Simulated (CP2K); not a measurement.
**H2CO (formaldehyde): HF/STO-3G**

Aim: the vertical ionisation energy of H2CO (formaldehyde) at HF/STO-3G, from 2 runs. 

Program for the calculation: CP2K 2026.2.

3 further runs of the same task are left out: 3 that didn't finish.

**Experimental background.**

From NIST CCCBDB, for the gas: vertical ionisation energy 10.88 eV.

The results are compared with them further down.

**1. Starting point**

H2CO has 4 atoms, charge 0, and is taken as a singlet. As SMILES, `C=O`. The coordinates come from a PBE0-D4/def2-TZVP relaxation.

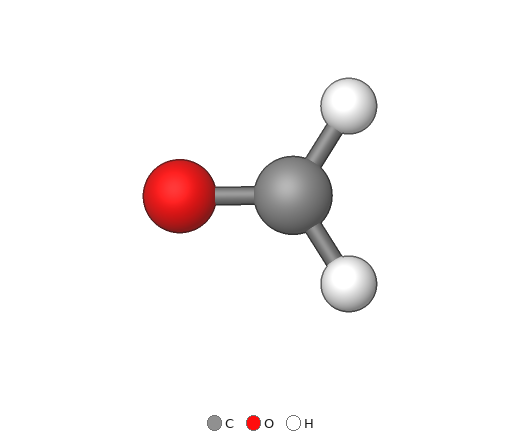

Viewed from a chosen angle; carbon grey, oxygen red, hydrogen white.

**2. A single-point energy at HF/STO-3G**

Input file qs.inp:

```
&GLOBAL
  PROJECT qs
  RUN_TYPE ENERGY
  PRINT_LEVEL MEDIUM
&END

&FORCE_EVAL
  METHOD QUICKSTEP
  &DFT
    BASIS_SET_FILE_NAME ./sto_3g.basis
    POTENTIAL_FILE_NAME POTENTIAL
    ! Quickstep
    &QS
      METHOD GAPW
      EPS_DEFAULT 1.0E-10
    &END
    ! real-space grids
    &MGRID
      CUTOFF 280
      REL_CUTOFF 50
      NGRIDS 4
    &END
    ! no periodic images
    &POISSON
      PERIODIC NONE
      POISSON_SOLVER MULTIPOLE
    &END
    &SCF
      SCF_GUESS ATOMIC
      EPS_SCF 1.0E-07
      MAX_SCF 80
      ADDED_MOS 3
      &DIAGONALIZATION
        ALGORITHM STANDARD
      &END
      &MIXING
        METHOD DIRECT_P_MIXING
        ALPHA 0.4
      &END
    &END
    ! exchange and correlation
    &XC
      &XC_FUNCTIONAL NONE
      &END
      &HF
        FRACTION 1
        &SCREENING
          EPS_SCHWARZ 1.0E-10
        &END
        &MEMORY
          MAX_MEMORY 1050
        &END
      &END
    &END
    &PRINT
      &MOMENTS
        PERIODIC F
        REFERENCE COM
        MAX_MOMENT 1
      &END
      &MO ON
        ENERGIES T
        OCCUPATION_NUMBERS T
        NDIGITS 6
        &EACH
          QS_SCF 0
        &END
        ADD_LAST NUMERIC
      &END
      &LOWDIN ON
      &END
      &HIRSHFELD OFF
      &END
    &END
  &END
  ! atoms, cell and kinds
  &SUBSYS
    &CELL
      ABC 8.2 8.7 8.6
      PERIODIC NONE
    &END
    &COORD
      C     -0.002800    -0.002200    -0.003300
      O      0.692000     0.544400     0.801300
      H     -0.544800     0.559700    -0.790500
      H     -0.144300    -1.101900    -0.007500
    &END
    &TOPOLOGY
      &CENTER_COORDINATES
      &END
    &END
    &KIND C
      BASIS_SET STO-3G
      POTENTIAL ALL
      LEBEDEV_GRID 194
      RADIAL_GRID 100
    &END
    &KIND O
      BASIS_SET STO-3G
      POTENTIAL ALL
      LEBEDEV_GRID 194
      RADIAL_GRID 100
    &END
    &KIND H
      BASIS_SET STO-3G
      POTENTIAL ALL
      LEBEDEV_GRID 194
      RADIAL_GRID 100
    &END
  &END
&END
```

Command:

```
OMP_NUM_THREADS=1 cp2k.psmp qs.inp > qs.out
```

Log:

```text
CP2K| version string:                                       CP2K version 2026.2
[...]
 GLOBAL| Method name                                                        CP2K
[...]
 GLOBAL| Run type                                                         ENERGY
[...]
 DFT| Spin restricted Kohn-Sham (RKS) calculation                            RKS
 DFT| Multiplicity                                                             1
[...]
 DFT| Charge                                                                   0
[...]
 QS| Method:                                                                GAPW
[...]
 QS| Density cutoff [a.u.]:                                                140.0
[...]
 QS| Relative density cutoff [a.u.]:                                        25.0
[...]
                             - Atoms:                                          4
[...]
                             - Spherical basis functions:                     12
[...]
 Number of electrons:                                                         16
[...]
     1 P_Mix/Diag. 0.40E+00    0.4     1.23284838      -112.1443181343 -1.12E+02
[...]
    17 DIIS/Diag.  0.13E-06    0.2     0.00000005      -112.3528841131 -4.26E-14
  *** SCF run converged in    17 steps ***
[...]
  Overlap energy of the core charge distribution:               0.00000381519747
  Self energy of the core charge distribution:               -104.84381476465852
  Core Hamiltonian energy:                                    -11.63795154124325
  Hartree energy:                                              33.01726510744821
  Exchange-correlation energy:                                  0.00000000000000
  Hartree-Fock Exchange energy:                               -14.17324310329411
[...]
                     Mulliken Population Analysis
 #  Atom  Element  Kind  Atomic population                           Net charge
       1     C        1          5.913145                              0.086855
       2     O        2          8.195244                             -0.195244
       3     H        3          0.945878                              0.054122
       4     H        3          0.945734                              0.054266
 # Total charge                             16.000000                 -0.000000
[...]
  Dipole moment [Debye]
    X= -0.8728985E+00 Y= -0.6870950E+00 Z= -0.1010288E+01  Total=      1.5015769
 ENERGY| Total FORCE_EVAL ( QS ) energy [hartree]           -112.352884113106967
[...]
```

Wall time 3.9 s (1 thread of Arm Neoverse V1, shared host); peak memory 0.39 GiB.

**3. The doublet cation**

Input file job.inp:

```
&GLOBAL
   PROJECT_NAME job
   RUN_TYPE ENERGY
   PRINT_LEVEL MEDIUM
&END

&FORCE_EVAL
   METHOD QUICKSTEP
   &DFT
      BASIS_SET_FILE_NAME ./sto_3g.basis
      POTENTIAL_FILE_NAME POTENTIAL
      CHARGE 1
      MULTIPLICITY 2
      UKS T
      # Quickstep
      &QS
         METHOD GAPW
         EPS_DEFAULT 1.0E-10
      &END
      # plane-wave cutoff in Ry
      &MGRID
         CUTOFF 280
         REL_CUTOFF 50
         NGRIDS 4
      &END
      &POISSON
         PERIODIC NONE
         POISSON_SOLVER MULTIPOLE
      &END
      &SCF
         SCF_GUESS ATOMIC
         EPS_SCF 1.0E-06
         MAX_SCF 40
         &OT
            MINIMIZER DIIS
            PRECONDITIONER FULL_ALL
         &END
         &OUTER_SCF
            EPS_SCF 1.0E-06
            MAX_SCF 10
         &END
      &END
      &XC
         &XC_FUNCTIONAL NONE
         &END
         &HF
            FRACTION 1
            &SCREENING
               EPS_SCHWARZ 1.0E-10
            &END
            &MEMORY
               MAX_MEMORY 1050
            &END
         &END
      &END
      &PRINT
         &MOMENTS
            PERIODIC F
            REFERENCE COM
            MAX_MOMENT 1
         &END
         &MO_CUBES
            NLUMO 3
            NHOMO -1
            WRITE_CUBE F
         &END
         &LOWDIN ON
         &END
         &HIRSHFELD OFF
         &END
      &END
   &END
   &SUBSYS
      # box in angstrom
      &CELL
         ABC 8.2 8.7 8.6
         PERIODIC NONE
      &END
      &COORD
         C     -0.002800    -0.002200    -0.003300
         O      0.692000     0.544400     0.801300
         H     -0.544800     0.559700    -0.790500
         H     -0.144300    -1.101900    -0.007500
      &END
      &TOPOLOGY
         &CENTER_COORDINATES
         &END
      &END
      &KIND C
         BASIS_SET STO-3G
         POTENTIAL ALL
         LEBEDEV_GRID 194
         RADIAL_GRID 100
      &END
      &KIND O
         BASIS_SET STO-3G
         POTENTIAL ALL
         LEBEDEV_GRID 194
         RADIAL_GRID 100
      &END
      &KIND H
         BASIS_SET STO-3G
         POTENTIAL ALL
         LEBEDEV_GRID 194
         RADIAL_GRID 100
      &END
   &END
&END
```

Command:

```
OMP_NUM_THREADS=1 cp2k.psmp job.inp > job.out
```

Log:

```text
CP2K| version string:                                       CP2K version 2026.2
[...]
 GLOBAL| Method name                                                        CP2K
[...]
 GLOBAL| Run type                                                         ENERGY
[...]
 DFT| Spin unrestricted (spin-polarized) Kohn-Sham calculation               UKS
 DFT| Multiplicity                                                             2
[...]
 DFT| Charge                                                                   1
[...]
 QS| Method:                                                                GAPW
[...]
 QS| Density cutoff [a.u.]:                                                140.0
[...]
 QS| Relative density cutoff [a.u.]:                                        25.0
[...]
                             - Atoms:                                          4
[...]
                             - Spherical basis functions:                     12
[...]
 Number of electrons:                                                          8
[...]
     1 OT DIIS     0.15E+00    0.4     0.39267589      -105.7618911411 -1.06E+02
[...]
    20 OT DIIS     0.15E+00    0.3     0.00000079      -112.0808239645 -9.62E-11
  *** SCF run converged in    20 steps ***
[...]
  Overlap energy of the core charge distribution:               0.00000381519747
  Self energy of the core charge distribution:               -104.84381476465852
  Core Hamiltonian energy:                                    -13.02268873033480
  Hartree energy:                                              34.48231481575673
  Exchange-correlation energy:                                  0.00000000000000
  Hartree-Fock Exchange energy:                               -13.68822656464699
[...]
                     Mulliken Population Analysis
 #  Atom  Element  Kind  Atomic population (alpha,beta) Net charge  Spin moment
       1     C        1         2.632264     3.135331     0.232405    -0.503067
       2     O        2         4.515248     3.272768     0.211984     1.242480
       3     H        3         0.426228     0.295969     0.277803     0.130260
       4     H        3         0.426260     0.295933     0.277807     0.130327
 # Total charge and spin        8.000000     7.000000     1.000000     1.000000
[...]
  Dipole moment [Debye]
    X= -0.1656917E+01 Y= -0.1303214E+01 Z= -0.1918635E+01  Total=      2.8504209
[...]
 HOMO - LUMO gap [eV] :   19.167324
 ENERGY| Total FORCE_EVAL ( QS ) energy [hartree]           -112.080823964456840
[...]
```

Wall time 18 s (1 thread of Arm Neoverse V1, shared host); peak memory 0.4 GiB.

**4. Outcome**

Level: HF/STO-3G.

| quantity | value |
| --- | --- |
| singlet H2CO: total energy | -112.35288 Eh |
| singlet H2CO: dipole moment | 1.50 D |
| singlet H2CO: HOMO energy | -9.59 eV |
| singlet H2CO: LUMO energy | 7.90 eV |
| singlet H2CO: HOMO–LUMO gap | 17.49 eV |
| doublet cation: total energy | -112.08082 Eh |
| doublet cation: HOMO energy (highest over α and β) | -23.52 eV |
| doublet cation: LUMO energy (lowest over α and β) | -5.27 eV |
| doublet cation: ⟨S²⟩ | 0.844 |
| vertical ionisation energy (to the doublet cation) | 7.403 eV |

In words: The vertical ionisation energy comes to 7.40 eV (714 kJ/mol). −ε(HOMO) before ionisation, 9.59 eV, is 2.19 eV above this ionisation energy. The measured vertical value is 10.88 eV (NIST CCCBDB): this level is 3.48 eV (32 %) too low. In a minimal basis such a difference can be off by several eV, whatever the method.
